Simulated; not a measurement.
**AlB₂H₅OSi: a spread of methods and bases**

How do the results and run time of AlB₂H₅OSi respond when the settings are drawn wide?

Program: an electronic-structure code, Gaussian basis. Level of theory: the settings change from run to run. These are calculated values, not measurements.

## Step 1: The geometry

The structure was relaxed beforehand with PBE0-D4 in a triple-zeta def2 set.

10 atoms, charge 0, spin multiplicity 1.

Atoms are counted from 1 here; the program's logs count them from 0.

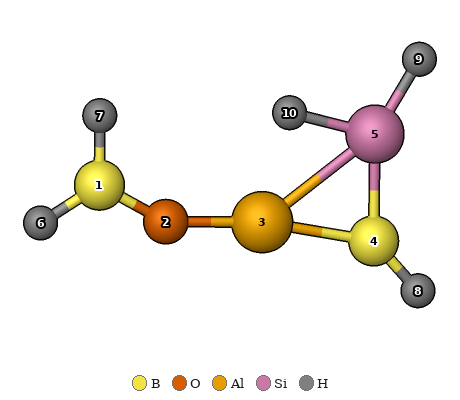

The geometry (boron yellow, oxygen orange, aluminium amber, silicon pink, hydrogen grey); atoms are numbered from 1 in the order of the file.

## Step 2: SVWN5/cc-pVDZ

Options: high accuracy.

File in.yaml:

```yaml
crystal:
  periodic: [false, false, false]
  atoms:
    - {symbol: B, position_ang: [-1.240710, 1.788766, 1.598739]}
    - {symbol: O, position_ang: [-1.277433, 0.902836, 0.590076]}
    - {symbol: Al, position_ang: [-0.549449, -0.220335, -0.435878]}
    - {symbol: B, position_ang: [0.022025, -1.573618, -1.780455]}
    - {symbol: Si, position_ang: [1.616076, -1.276660, -0.877926]}
    - {symbol: H, position_ang: [-2.252275, 2.359626, 1.905505]}
    - {symbol: H, position_ang: [-0.205028, 1.997944, 2.177409]}
    - {symbol: H, position_ang: [-0.378037, -2.235955, -2.676795]}
    - {symbol: H, position_ang: [3.065297, -1.574854, -0.707204]}
    - {symbol: H, position_ang: [1.282535, -0.219048, 0.209529]}
basis:
  gaussian: {orbitals: cc-pVDZ}
hamiltonian: {xc: {name: SVWN5}}
accuracy: high
```

Command:

```bash
$ dft run in.yaml --threads 2 --pin off --events-out ev --progress --plain --max-ram 4352MiB
```

Log:

```text
Functional definition: SVWN5
  name "SVWN5"
  cite "Dirac, Proc. Camb. Phil. Soc. 26, 376 (1930) doi:10.1017/S0305004100016108"
  cite "Slater, Phys. Rev. 81, 385 (1951) doi:10.1103/PhysRev.81.385"
  cite "Vosko, Wilk & Nusair, Can. J. Phys. 58, 1200 (1980) doi:10.1139/p80-159"
  exchange = slater_x
  correlation = vwn5_c
2362 factors; integrals over basis functions are off by at most 6.3e-9 eV
mean field evaluation 1: about -17850.1236 eV, gradient 7.3e1 eV
mean field evaluation 2: about -17795.5267 eV, gradient 1.5e2 eV
mean field evaluation 4: about -17862.5975 eV, gradient 2.3e1 eV
mean field evaluation 8: about -17864.5684 eV, gradient 6.2e-1 eV
mean field evaluation 16: about -17864.5671 eV, gradient 7.9e-5 eV
mean field -17864.56714083 eV, -656.5107333870 hartree, gradient 3.9e-8 eV, S^2 0.000000; 0 other end points of the search recorded, 0 dependent functions left out
reference -17864.56714462 eV, -656.5107335263 hartree; 25, 25 occupied and 78, 78 virtual orbitals, 2362 factors
Total energy: -17864.56714462 eV, -656.5107335263 hartree
```

Wall time 4 s (2 threads of Arm Neoverse V1, shared host); peak memory 0.3 GiB.

## Step 3: PBE0/ANO-RCC-VTZP

This run has charge +1, multiplicity 2, a grid of angular degree 47, a point charge of 1.00 e beside it, D3(BJ) with three-body dispersion.

Changes to in.yaml since step 2:

```diff
@@ -14,4 +14,6 @@
 basis:
-  gaussian: {orbitals: cc-pVDZ}
-hamiltonian: {xc: {name: SVWN5}}
-accuracy: high
+  gaussian: {orbitals: ANO-RCC-VTZP, final_grid: {core_spheres: 20, valence_spheres: 16, degree: 47}, point_charges: [{charge: 1.00, position_ang: [7.182, 0.079, 0.272]}]}
+total_charge: 1
+magnetization: {spin_polarized: true, initial_magnetization: 1}
+hamiltonian: {xc: {name: PBE0}, dispersion: d3bjatm}
+output: {forces: true}
```

Launched as before.

Log (excerpt; [...] marks lines left out):

```text
Functional definition: PBE0
  name "PBE0"
  cite "Adamo & Barone, J. Chem. Phys. 110, 6158 (1999) doi:10.1063/1.478522"
  cite "Perdew, Burke & Ernzerhof, Phys. Rev. Lett. 77, 3865 (1996) doi:10.1103/PhysRevLett.77.3865"
  parent pbe
[...]
1789 factors; their error is unknown
[...]
mean field -17967.19788509 eV, -660.2823436728 hartree, gradient 3.7e-5 eV, S^2 0.754929; 5 other end points of the search recorded, 0 dependent functions left out
[...]
reference -17967.19793050 eV, -660.2823453417 hartree; 25, 24 occupied and 203, 204 virtual orbitals, 1789 factors
Total energy: -17967.37882765 eV, -660.2889931895 hartree
Relativity: scalar
Atom 0 at    -1.240710     1.788766     1.598739 Å, force    -0.160858     0.915240     0.994176 eV/Å
Atom 1 at    -1.277433     0.902836     0.590076 Å, force     0.650579    -1.451319    -1.441582 eV/Å
Atom 2 at    -0.549449    -0.220335    -0.435878 Å, force    -2.315580     1.845203     1.340934 eV/Å
Atom 3 at     0.022025    -1.573618    -1.780455 Å, force    -0.775997    -0.718102    -1.095067 eV/Å
Atom 4 at     1.616076    -1.276660    -0.877926 Å, force     2.034145    -0.372705     0.386561 eV/Å
Atom 5 at    -2.252275     2.359626     1.905505 Å, force     0.166572    -0.159852    -0.126292 eV/Å
Atom 6 at    -0.205028     1.997944     2.177409 Å, force    -0.041266    -0.099487    -0.134286 eV/Å
Atom 7 at    -0.378037    -2.235955    -2.676795 Å, force     0.062092     0.084473     0.114660 eV/Å
Atom 8 at     3.065297    -1.574854    -0.707204 Å, force    -0.058949     0.000091    -0.031273 eV/Å
Atom 9 at     1.282535    -0.219048     0.209529 Å, force     0.141116    -0.096416    -0.060538 eV/Å
Dipole moment:     0.361612    -0.556297    -0.446890 e Å
```

It took 47 s on 2 threads of Arm Neoverse V1, shared host; peak memory 1.1 GiB.

Largest force 3.250 eV/Å, ⟨S²⟩ 0.755.

## Step 4: SVWN5/6-31++G**

Changes to in.yaml since step 3:

```diff
@@ -14,6 +14,4 @@
 basis:
-  gaussian: {orbitals: ANO-RCC-VTZP, final_grid: {core_spheres: 20, valence_spheres: 16, degree: 47}, point_charges: [{charge: 1.00, position_ang: [7.182, 0.079, 0.272]}]}
-total_charge: 1
-magnetization: {spin_polarized: true, initial_magnetization: 1}
-hamiltonian: {xc: {name: PBE0}, dispersion: d3bjatm}
+  gaussian: {orbitals: "6-31++G**"}
+hamiltonian: {xc: {name: SVWN5}}
 output: {forces: true}
```

Launched as before.

Log (excerpt; [...] marks lines left out):

```text
Functional definition: SVWN5
  name "SVWN5"
  cite "Dirac, Proc. Camb. Phil. Soc. 26, 376 (1930) doi:10.1017/S0305004100016108"
  cite "Slater, Phys. Rev. 81, 385 (1951) doi:10.1103/PhysRev.81.385"
  cite "Vosko, Wilk & Nusair, Can. J. Phys. 58, 1200 (1980) doi:10.1139/p80-159"
[...]
1268 factors; their error is unknown
[...]
mean field -17864.34259231 eV, -656.5024813809 hartree, gradient 7.3e-5 eV, S^2 0.000000; 0 other end points of the search recorded, 0 dependent functions left out
[...]
reference -17864.34268591 eV, -656.5024848209 hartree; 25, 25 occupied and 108, 108 virtual orbitals, 1268 factors
Total energy: -17864.34268591 eV, -656.5024848209 hartree
Atom 0 at    -1.240710     1.788766     1.598739 Å, force    -0.051035    -0.038953    -0.059333 eV/Å
Atom 1 at    -1.277433     0.902836     0.590076 Å, force    -0.133415     0.334509     0.332358 eV/Å
Atom 2 at    -0.549449    -0.220335    -0.435878 Å, force     0.116283    -0.468995    -0.493686 eV/Å
Atom 3 at     0.022025    -1.573618    -1.780455 Å, force    -0.012465     0.191192     0.214552 eV/Å
Atom 4 at     1.616076    -1.276660    -0.877926 Å, force    -0.100455    -0.043163    -0.085345 eV/Å
Atom 5 at    -2.252275     2.359626     1.905505 Å, force    -0.241404     0.098320     0.030722 eV/Å
Atom 6 at    -0.205028     1.997944     2.177409 Å, force     0.246757     0.015842     0.099579 eV/Å
Atom 7 at    -0.378037    -2.235955    -2.676795 Å, force    -0.102320    -0.153975    -0.211578 eV/Å
Atom 8 at     3.065297    -1.574854    -0.707204 Å, force     0.273400    -0.055672     0.033193 eV/Å
Atom 9 at     1.282535    -0.219048     0.209529 Å, force     0.004654     0.120895     0.139539 eV/Å
Dipole moment:     0.186368     0.040908     0.112510 e Å
```

It took 2 s on 2 threads of Arm Neoverse V1, shared host.

Largest force 0.691 eV/Å, dipole 1.06 D.

## Step 5: rPW86-PBE/cc-pVTZ

Set apart from the defaults: multiplicity 3, D3(BJ) dispersion, relativity set to none.

Changes to in.yaml since step 4:

```diff
@@ -14,4 +14,4 @@
 basis:
-  gaussian: {orbitals: "6-31++G**"}
-hamiltonian: {xc: {name: SVWN5}}
-output: {forces: true}
+  gaussian: {orbitals: cc-pVTZ}
+magnetization: {spin_polarized: true, initial_magnetization: 2}
+hamiltonian: {xc: {name: rPW86-PBE}, dispersion: d3bj, pseudopotentials: {relativity: none}}
```

Same command.

Log:

```text
Functional definition: rPW86-PBE
  name "rPW86-PBE"
  cite "Murray, Lee & Langreth, J. Chem. Theory Comput. 5, 2754 (2009) doi:10.1021/ct900365q"
  cite "Perdew, Burke & Ernzerhof, Phys. Rev. Lett. 77, 3865 (1996) doi:10.1103/PhysRevLett.77.3865"
  parent pbe
  exchange = rpw86_x
  correlation = pbe_c
1439 factors; their error is unknown
mean field evaluation 1: about -17957.0182 eV, gradient 6.1e1 eV
mean field evaluation 2: about -17578.0153 eV, gradient 1.9e2 eV
mean field evaluation 4: about -17944.1037 eV, gradient 6.5e1 eV
mean field evaluation 8: about -17977.9611 eV, gradient 1.9e0 eV
mean field evaluation 16: about -17977.9425 eV, gradient 3.6e-2 eV
mean field evaluation 32: about -17977.9425 eV, gradient 7.4e-6 eV
mean field evaluation 64: about -17976.6768 eV, gradient 4.2e-1 eV
mean field -17977.94249137 eV, -660.6772006709 hartree, gradient 7.4e-6 eV, S^2 2.009324; 8 other end points of the search recorded, 0 dependent functions left out
reference -17977.94262563 eV, -660.6772056045 hartree; 26, 24 occupied and 202, 204 virtual orbitals, 1439 factors
Total energy: -17978.14358745 eV, -660.6845908154 hartree
```

Run time: 43 s. Hardware: 2 threads of Arm Neoverse V1, shared host; peak memory 0.84 GiB.

⟨S²⟩ 2.009.

## Step 6: revPBE0/6-31G

Options: multiplicity 3, restricted open-shell orbitals, coordinates scaled by 1.25, D4 dispersion, high accuracy.

File in.yaml:

```yaml
crystal:
  periodic: [false, false, false]
  atoms:
    - {symbol: B, position_ang: [-1.550888, 2.235958, 1.998424]}
    - {symbol: O, position_ang: [-1.596791, 1.128545, 0.737595]}
    - {symbol: Al, position_ang: [-0.686811, -0.275419, -0.544848]}
    - {symbol: B, position_ang: [0.027531, -1.967023, -2.225569]}
    - {symbol: Si, position_ang: [2.020095, -1.595826, -1.097407]}
    - {symbol: H, position_ang: [-2.815344, 2.949532, 2.381882]}
    - {symbol: H, position_ang: [-0.256286, 2.497430, 2.721762]}
    - {symbol: H, position_ang: [-0.472546, -2.794944, -3.345994]}
    - {symbol: H, position_ang: [3.831621, -1.968568, -0.884005]}
    - {symbol: H, position_ang: [1.603168, -0.273810, 0.261911]}
basis:
  gaussian: {orbitals: 6-31G}
magnetization: {spin_polarized: false, initial_magnetization: 2}
hamiltonian: {xc: {name: revPBE0}, dispersion: d4}
accuracy: high
output: {forces: true}
```

Same command.

Log (excerpt; [...] marks lines left out):

```text
Functional definition: revPBE0
  name "revPBE0"
  cite "Zhang & Yang, Phys. Rev. Lett. 80, 890 (1998) doi:10.1103/PhysRevLett.80.890"
  cite "Adamo & Barone, J. Chem. Phys. 110, 6158 (1999) doi:10.1063/1.478522"
  cite "Perdew, Burke & Ernzerhof, Phys. Rev. Lett. 77, 3865 (1996) doi:10.1103/PhysRevLett.77.3865"
[...]
1531 factors; integrals over basis functions are off by at most 5.5e-9 eV
[...]
mean field -17939.91180729 eV, -659.2795988090 hartree, gradient 5.2e-8 eV, S^2 2.000000; 4 other end points of the search recorded, 0 dependent functions left out
[...]
reference -17939.91181151 eV, -659.2795989641 hartree; 26, 24 occupied and 37, 39 virtual orbitals, 1531 factors
Total energy: -17940.58061514 eV, -659.3041770441 hartree
Atom 0 at    -1.550888     2.235958     1.998424 Å, force     0.085486    -1.773744    -1.967720 eV/Å
Atom 1 at    -1.596791     1.128545     0.737595 Å, force     0.990870     2.279127     2.882406 eV/Å
Atom 2 at    -0.686811    -0.275419    -0.544848 Å, force    -1.629968     1.969417     1.680535 eV/Å
Atom 3 at     0.027531    -1.967023    -2.225569 Å, force     0.296326    -0.732920    -0.736712 eV/Å
Atom 4 at     2.020095    -1.595826    -1.097407 Å, force     0.815048     0.096664     0.389080 eV/Å
Atom 5 at    -2.815344     2.949532     2.381882 Å, force     2.864967    -1.689122    -0.949543 eV/Å
Atom 6 at    -0.256286     2.497430     2.721762 Å, force    -2.901516    -0.620585    -1.660255 eV/Å
Atom 7 at    -0.472546    -2.794944    -3.345994 Å, force     1.488506     1.612313     2.367038 eV/Å
Atom 8 at     3.831621    -1.968568    -0.884005 Å, force    -2.375073     0.554948    -0.201670 eV/Å
Atom 9 at     1.603168    -0.273810     0.261911 Å, force     0.365355    -1.696098    -1.803160 eV/Å
Dipole moment:     0.401613    -0.529698    -0.465226 e Å
```

Run time: 15 s. Hardware: 2 threads of Arm Neoverse V1, shared host; peak memory 0.36 GiB.

Largest force 3.806 eV/Å, dipole 3.90 D.

[end of part 1 of 2]
